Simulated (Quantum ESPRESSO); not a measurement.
## Workfunction calculation, with input and output: Ag (part 1 of 4)

The run: workfunction calculation of Ag (slab, 7 atoms in the cell). Method and program: Kohn-Sham DFT of a periodic cell, PBE, PseudoDojo 0.4.1 SR PBE standard, no spin polarisation (Quantum ESPRESSO 7.5).

The structure derives from a Materials Project entry.

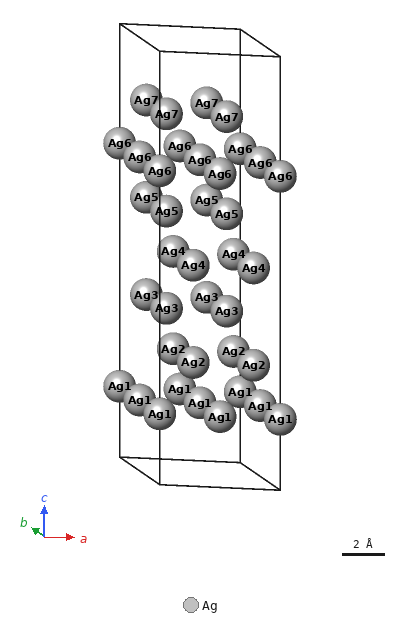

The structure (spheres-only view of the 2 × 2 repeat of the cell, with the vacuum cut short, seen slightly off an axis; atoms are numbered from 1 in the order of the input). An atom can appear more than once, as a periodic image.

**Input file**
```
&CONTROL
  calculation = 'scf'
  prefix = 'pwscf'
  outdir = './tmp'
  pseudo_dir = './pseudo'
  tprnfor = .true.
  disk_io = 'low'
  tefield = .true.
  dipfield = .true.
/
&SYSTEM
  ibrav = 0
  celldm(1) = 8
  nat = 7
  ntyp = 1
  ecutwfc = 82
  nbnd = 84
  occupations = 'smearing'
  smearing = 'fd'
  degauss = 0.00367493
  edir = 3
  emaxpos = 0.983
  eopreg = 0.034
  eamp = 0
/
&ELECTRONS
  conv_thr = 7d-09
  electron_maxstep = 150
  mixing_beta = 0.3
  mixing_mode = 'local-TF'
/
ATOMIC_SPECIES
Ag   107.8682 Ag.upf
CELL_PARAMETERS alat
  0.6959139268069   0.0000000000000   0.0000000000000
 -0.3479569634200   0.6026791394717   0.0000000000000
  0.0000000000000   0.0000000000000   6.9469403146196
ATOMIC_POSITIONS crystal
Ag     0.0000000000    0.0000000000    0.2550213708
Ag     0.6666666667    0.3333333333    0.3366377160
Ag     0.3333333334    0.6666666667    0.4182540611
Ag     0.6666666667    0.3333333333    0.5000000000
Ag     0.3333333334    0.6666666667    0.5816163452
Ag     0.0000000000    0.0000000000    0.6632326903
Ag     0.3333333334    0.6666666667    0.7449786292
K_POINTS automatic
10 10 1 0 0 0
```

**File pp_density.in**
```
&INPUTPP
  prefix = 'pwscf'
  outdir = './tmp'
  filplot = 'density.dat'
  plot_num = 0
/
&PLOT
  nfile = 1
  filepp(1) = 'density.dat'
  iflag = 3
  output_format = 6
  fileout = 'density.cube'
/
```

**File pp_potential.in**
```
&INPUTPP
  prefix = 'pwscf'
  outdir = './tmp'
  filplot = 'potential.dat'
  plot_num = 11
/
&PLOT
  nfile = 1
  filepp(1) = 'potential.dat'
  iflag = 3
  output_format = 6
  fileout = 'potential.cube'
/
```

**File pp_elf.in**
```
&INPUTPP
  prefix = 'pwscf'
  outdir = './tmp'
  filplot = 'elf.dat'
  plot_num = 8
/
&PLOT
  nfile = 1
  filepp(1) = 'elf.dat'
  iflag = 3
  output_format = 6
  fileout = 'elf.cube'
/
```

Run on 2 threads of Intel Xeon (Sapphire Rapids), 32 GiB of memory available, shared host.

Launched with:
```bash
OMP_NUM_THREADS=1 mpirun -n 2 pw.x -nk 2 -in pw.in > pw.out
OMP_NUM_THREADS=1 mpirun -n 1 pp.x -in pp_density.in > pp_density.out
OMP_NUM_THREADS=1 mpirun -n 1 pp.x -in pp_potential.in > pp_potential.out
OMP_NUM_THREADS=1 mpirun -n 1 pp.x -in pp_elf.in > pp_elf.out
```

**Log**
```
This program is part of the open-source Quantum ESPRESSO suite
     for quantum simulation of materials; please cite
         "P. Giannozzi et al., J. Phys.:Condens. Matter 21 395502 (2009);
         "P. Giannozzi et al., J. Phys.:Condens. Matter 29 465901 (2017);
         "P. Giannozzi et al., J. Chem. Phys. 152 154105 (2020);
          URL
     in publications or presentations arising from this work. More details at

     Presently no symmetry can be used with electric field

     K-points division:     npool     =       2
     Subspace diagonalization in iterative solution of the eigenvalue problem:
     a serial algorithm will be used

     G-vector sticks info
     --------------------
     sticks:   dense  smooth     PW     G-vecs:    dense   smooth      PW
     Sum         703     703    223               149427   149427   26431

     Using Slab Decomposition

     bravais-lattice index     =            0
     lattice parameter (alat)  =       8.0000  a.u.
     unit-cell volume          =    1491.7815 (a.u.)^3
     number of atoms/cell      =            7
     number of atomic types    =            1
     number of electrons       =       133.00
     number of Kohn-Sham states=           84
     kinetic-energy cutoff     =      82.0000  Ry
     charge density cutoff     =     328.0000  Ry
     scf convergence threshold =      7.0E-09
     mixing beta               =       0.3000
     number of iterations used =            8  local-TF  mixing
     Exchange-correlation= PBE
                           (   1   4   3   4   0   0   0)

     celldm(1)=   8.000000  celldm(2)=   0.000000  celldm(3)=   0.000000
     celldm(4)=   0.000000  celldm(5)=   0.000000  celldm(6)=   0.000000

     crystal axes: (cart. coord. in units of alat)
               a(1) = (   0.695914   0.000000   0.000000 )
               a(2) = (  -0.347957   0.602679   0.000000 )
               a(3) = (   0.000000   0.000000   6.946940 )

     reciprocal axes: (cart. coord. in units 2 pi/alat)
               b(1) = (  1.436959  0.829629 -0.000000 )
               b(2) = (  0.000000  1.659258  0.000000 )
               b(3) = (  0.000000 -0.000000  0.143948 )

     PseudoPot. # 1 for Ag read from file:
     Ag.upf
     Pseudo is Norm-conserving + core correction, Zval = 19.0
     Generated using ONCVPSP code by D. R. Hamann
     Using radial grid of 1538 points,  6 beta functions with:
                l(1) =   0
                l(2) =   0
                l(3) =   1
                l(4) =   1
                l(5) =   2
                l(6) =   2

     atomic species   valence    mass     pseudopotential
     Ag               19.00   107.86820     Ag( 1.00)

     No symmetry found

   Cartesian axes

     site n.     atom                  positions (alat units)
         1        Ag     tau(   1) = (   0.0000000   0.0000000   1.7716182  )
         2        Ag     tau(   2) = (   0.3479570   0.2008930   2.3386021  )
         3        Ag     tau(   3) = (   0.0000000   0.4017861   2.9055860  )
         4        Ag     tau(   4) = (   0.3479570   0.2008930   3.4734702  )
         5        Ag     tau(   5) = (   0.0000000   0.4017861   4.0404540  )
         6        Ag     tau(   6) = (   0.0000000   0.0000000   4.6074379  )
         7        Ag     tau(   7) = (   0.0000000   0.4017861   5.1753221  )

     number of k points=    52  Fermi-Dirac smearing, width (Ry)=  0.0037
                       cart. coord. in units 2pi/alat
        k(    1) = (   0.0000000   0.0000000   0.0000000), wk =   0.0200000
        k(    2) = (   0.0000000   0.1659258   0.0000000), wk =   0.0400000
        k(    3) = (   0.0000000   0.3318515   0.0000000), wk =   0.0400000
        k(    4) = (   0.0000000   0.4977773   0.0000000), wk =   0.0400000
        k(    5) = (   0.0000000   0.6637031   0.0000000), wk =   0.0400000
        k(    6) = (   0.0000000  -0.8296288   0.0000000), wk =   0.0200000
        k(    7) = (   0.1436959   0.0829629   0.0000000), wk =   0.0400000
        k(    8) = (   0.1436959   0.2488887   0.0000000), wk =   0.0400000
        k(    9) = (   0.1436959   0.4148144   0.0000000), wk =   0.0400000
        k(   10) = (   0.1436959   0.5807402   0.0000000), wk =   0.0400000
        k(   11) = (   0.1436959   0.7466660   0.0000000), wk =   0.0400000
        k(   12) = (   0.1436959  -0.7466660   0.0000000), wk =   0.0400000
        k(   13) = (   0.1436959  -0.5807402   0.0000000), wk =   0.0400000
        k(   14) = (   0.1436959  -0.4148144   0.0000000), wk =   0.0400000
        k(   15) = (   0.1436959  -0.2488887   0.0000000), wk =   0.0400000
        k(   16) = (   0.1436959  -0.0829629   0.0000000), wk =   0.0400000
        k(   17) = (   0.2873919   0.1659258   0.0000000), wk =   0.0400000
        k(   18) = (   0.2873919   0.3318515   0.0000000), wk =   0.0400000
        k(   19) = (   0.2873919   0.4977773   0.0000000), wk =   0.0400000
        k(   20) = (   0.2873919   0.6637031   0.0000000), wk =   0.0400000
        k(   21) = (   0.2873919   0.8296288   0.0000000), wk =   0.0400000
        k(   22) = (   0.2873919  -0.6637031   0.0000000), wk =   0.0400000
        k(   23) = (   0.2873919  -0.4977773   0.0000000), wk =   0.0400000
        k(   24) = (   0.2873919  -0.3318515   0.0000000), wk =   0.0400000
        k(   25) = (   0.2873919  -0.1659258   0.0000000), wk =   0.0400000
        k(   26) = (   0.2873919   0.0000000   0.0000000), wk =   0.0400000
        k(   27) = (   0.4310878   0.2488887   0.0000000), wk =   0.0400000
        k(   28) = (   0.4310878   0.4148144   0.0000000), wk =   0.0400000
        k(   29) = (   0.4310878   0.5807402   0.0000000), wk =   0.0400000
        k(   30) = (   0.4310878   0.7466660   0.0000000), wk =   0.0400000
        k(   31) = (   0.4310878   0.9125917   0.0000000), wk =   0.0400000
        k(   32) = (   0.4310878  -0.5807402   0.0000000), wk =   0.0400000
        k(   33) = (   0.4310878  -0.4148144   0.0000000), wk =   0.0400000
        k(   34) = (   0.4310878  -0.2488887   0.0000000), wk =   0.0400000
        k(   35) = (   0.4310878  -0.0829629   0.0000000), wk =   0.0400000
        k(   36) = (   0.4310878   0.0829629   0.0000000), wk =   0.0400000
        k(   37) = (   0.5747837   0.3318515   0.0000000), wk =   0.0400000
        k(   38) = (   0.5747837   0.4977773   0.0000000), wk =   0.0400000
        k(   39) = (   0.5747837   0.6637031   0.0000000), wk =   0.0400000
        k(   40) = (   0.5747837   0.8296288   0.0000000), wk =   0.0400000
        k(   41) = (   0.5747837   0.9955546   0.0000000), wk =   0.0400000
        k(   42) = (   0.5747837  -0.4977773   0.0000000), wk =   0.0400000
        k(   43) = (   0.5747837  -0.3318515   0.0000000), wk =   0.0400000
        k(   44) = (   0.5747837  -0.1659258   0.0000000), wk =   0.0400000
        k(   45) = (   0.5747837   0.0000000   0.0000000), wk =   0.0400000
        k(   46) = (   0.5747837   0.1659258   0.0000000), wk =   0.0400000
        k(   47) = (  -0.7184797  -0.4148144   0.0000000), wk =   0.0200000
        k(   48) = (  -0.7184797  -0.2488887   0.0000000), wk =   0.0400000
        k(   49) = (  -0.7184797  -0.0829629   0.0000000), wk =   0.0400000
        k(   50) = (  -0.7184797   0.0829629   0.0000000), wk =   0.0400000
        k(   51) = (  -0.7184797   0.2488887   0.0000000), wk =   0.0400000
        k(   52) = (  -0.7184797  -1.2444433   0.0000000), wk =   0.0200000

     Dense  grid:   149427 G-vectors     FFT dimensions: (  36,  36, 324)

     Initial potential from superposition of free atoms

     starting charge     132.9968, renormalised to     133.0000

     negative rho (up, down):  2.091E-05 0.000E+00

     Adding external electric field

     Computed dipole along edir(3) :
        Dipole                0.0000 Ry au,          0.0000 Debye
        Dipole field          0.0000 Ry au,

        Potential amp.       -0.0000 Ry
        Total length         53.6860 bohr

     Starting wfcs are   70 randomized atomic wfcs +   14 random wfcs

     Self-consistent Calculation

     iteration #  1     ecut=    82.00 Ry     beta= 0.30
     Davidson diagonalization with overlap
     ethr =  1.00E-02,  avg # of iterations =  6.5

     Threshold (ethr) on eigenvalues was too large:
     Diagonalizing with lowered threshold

     Davidson diagonalization with overlap
     ethr =  2.96E-04,  avg # of iterations =  2.8

     Adding external electric field

     Computed dipole along edir(3) :
        Dipole                0.0000 Ry au,          0.0001 Debye
        Dipole field          0.0000 Ry au,

        Potential amp.       -0.0000 Ry
        Total length         53.6860 bohr

     total energy              =   -2170.24836056 Ry
     estimated scf accuracy    <       0.40355486 Ry

     iteration #  2     ecut=    82.00 Ry     beta= 0.30
     Davidson diagonalization with overlap
     ethr =  3.03E-04,  avg # of iterations =  1.0

     Adding external electric field

     Computed dipole along edir(3) :
        Dipole                0.0000 Ry au,          0.0001 Debye
        Dipole field          0.0000 Ry au,

        Potential amp.       -0.0000 Ry
        Total length         53.6860 bohr

     total energy              =   -2170.18002668 Ry
     estimated scf accuracy    <       0.19049373 Ry

     iteration #  3     ecut=    82.00 Ry     beta= 0.30
     Davidson diagonalization with overlap
     ethr =  1.43E-04,  avg # of iterations =  2.7

     Adding external electric field

     Computed dipole along edir(3) :
        Dipole                0.0000 Ry au,          0.0000 Debye
        Dipole field          0.0000 Ry au,

        Potential amp.       -0.0000 Ry
        Total length         53.6860 bohr

     total energy              =   -2170.21120052 Ry
     estimated scf accuracy    <       0.01126583 Ry

     iteration #  4     ecut=    82.00 Ry     beta= 0.30
     Davidson diagonalization with overlap
     ethr =  8.47E-06,  avg # of iterations =  7.3

     Adding external electric field

     Computed dipole along edir(3) :
        Dipole               -0.0000 Ry au,         -0.0000 Debye
        Dipole field         -0.0000 Ry au,

        Potential amp.        0.0000 Ry
        Total length         53.6860 bohr

     total energy              =   -2170.21155813 Ry
     estimated scf accuracy    <       0.00211822 Ry

     iteration #  5     ecut=    82.00 Ry     beta= 0.30
     Davidson diagonalization with overlap
     ethr =  1.59E-06,  avg # of iterations =  4.6

     Adding external electric field

     Computed dipole along edir(3) :
        Dipole               -0.0000 Ry au,         -0.0000 Debye
        Dipole field         -0.0000 Ry au,

        Potential amp.        0.0000 Ry
        Total length         53.6860 bohr

     total energy              =   -2170.21153841 Ry
     estimated scf accuracy    <       0.00032916 Ry

     iteration #  6     ecut=    82.00 Ry     beta= 0.30
     Davidson diagonalization with overlap
     ethr =  2.47E-07,  avg # of iterations =  2.4

     Adding external electric field

     Computed dipole along edir(3) :
        Dipole               -0.0000 Ry au,         -0.0001 Debye
        Dipole field         -0.0000 Ry au,

        Potential amp.        0.0000 Ry
        Total length         53.6860 bohr

     total energy              =   -2170.21155678 Ry
     estimated scf accuracy    <       0.00023045 Ry

     iteration #  7     ecut=    82.00 Ry     beta= 0.30
     Davidson diagonalization with overlap
     ethr =  1.73E-07,  avg # of iterations =  2.9

     Adding external electric field

     Computed dipole along edir(3) :
        Dipole               -0.0000 Ry au,         -0.0001 Debye
        Dipole field         -0.0000 Ry au,

        Potential amp.        0.0000 Ry
        Total length         53.6860 bohr

     total energy              =   -2170.21156472 Ry
     estimated scf accuracy    <       0.00006162 Ry

     iteration #  8     ecut=    82.00 Ry     beta= 0.30
     Davidson diagonalization with overlap
     ethr =  4.63E-08,  avg # of iterations =  2.0

     Adding external electric field

     Computed dipole along edir(3) :
        Dipole               -0.0000 Ry au,         -0.0001 Debye
        Dipole field         -0.0000 Ry au,

        Potential amp.        0.0000 Ry
        Total length         53.6860 bohr

     total energy              =   -2170.21157328 Ry
     estimated scf accuracy    <       0.00001930 Ry

     iteration #  9     ecut=    82.00 Ry     beta= 0.30
     Davidson diagonalization with overlap
     ethr =  1.45E-08,  avg # of iterations =  2.0

     Adding external electric field

     Computed dipole along edir(3) :
        Dipole               -0.0000 Ry au,         -0.0001 Debye
        Dipole field         -0.0000 Ry au,

        Potential amp.        0.0000 Ry
        Total length         53.6860 bohr

     total energy              =   -2170.21158409 Ry
     estimated scf accuracy    <       0.00000508 Ry

     iteration # 10     ecut=    82.00 Ry     beta= 0.30
     Davidson diagonalization with overlap
     ethr =  3.82E-09,  avg # of iterations =  4.5

     Adding external electric field

     Computed dipole along edir(3) :
        Dipole               -0.0000 Ry au,         -0.0001 Debye
        Dipole field         -0.0000 Ry au,

        Potential amp.        0.0000 Ry
        Total length         53.6860 bohr

     total energy              =   -2170.21158497 Ry
     estimated scf accuracy    <       0.00000039 Ry

     iteration # 11     ecut=    82.00 Ry     beta= 0.30
     Davidson diagonalization with overlap
     ethr =  2.97E-10,  avg # of iterations =  2.0

     Adding external electric field

     Computed dipole along edir(3) :
        Dipole               -0.0000 Ry au,         -0.0001 Debye
        Dipole field         -0.0000 Ry au,

        Potential amp.        0.0000 Ry
        Total length         53.6860 bohr

     total energy              =   -2170.21158591 Ry
     estimated scf accuracy    <       0.00000020 Ry

     iteration # 12     ecut=    82.00 Ry     beta= 0.30
     Davidson diagonalization with overlap
     ethr =  1.51E-10,  avg # of iterations =  2.9

     Adding external electric field

     Computed dipole along edir(3) :
        Dipole               -0.0000 Ry au,         -0.0001 Debye
        Dipole field         -0.0000 Ry au,

        Potential amp.        0.0000 Ry
        Total length         53.6860 bohr

     total energy              =   -2170.21158603 Ry
     estimated scf accuracy    <       0.00000002 Ry

     iteration # 13     ecut=    82.00 Ry     beta= 0.30
     Davidson diagonalization with overlap
     ethr =  1.57E-11,  avg # of iterations =  1.7

     Adding external electric field

     Computed dipole along edir(3) :
        Dipole               -0.0002 Ry au,         -0.0004 Debye
        Dipole field         -0.0000 Ry au,

        Potential amp.        0.0001 Ry
        Total length         53.6860 bohr

     End of self-consistent calculation

          k = 0.0000 0.0000 0.0000 ( 18497 PWs)   bands (ev):
```

Time and hardware: the Quantum ESPRESSO run behind this needed 14 min (wall time) on 2 MPI ranks of Intel Xeon Platinum 8488C (Sapphire Rapids). The machine was shared with other jobs.
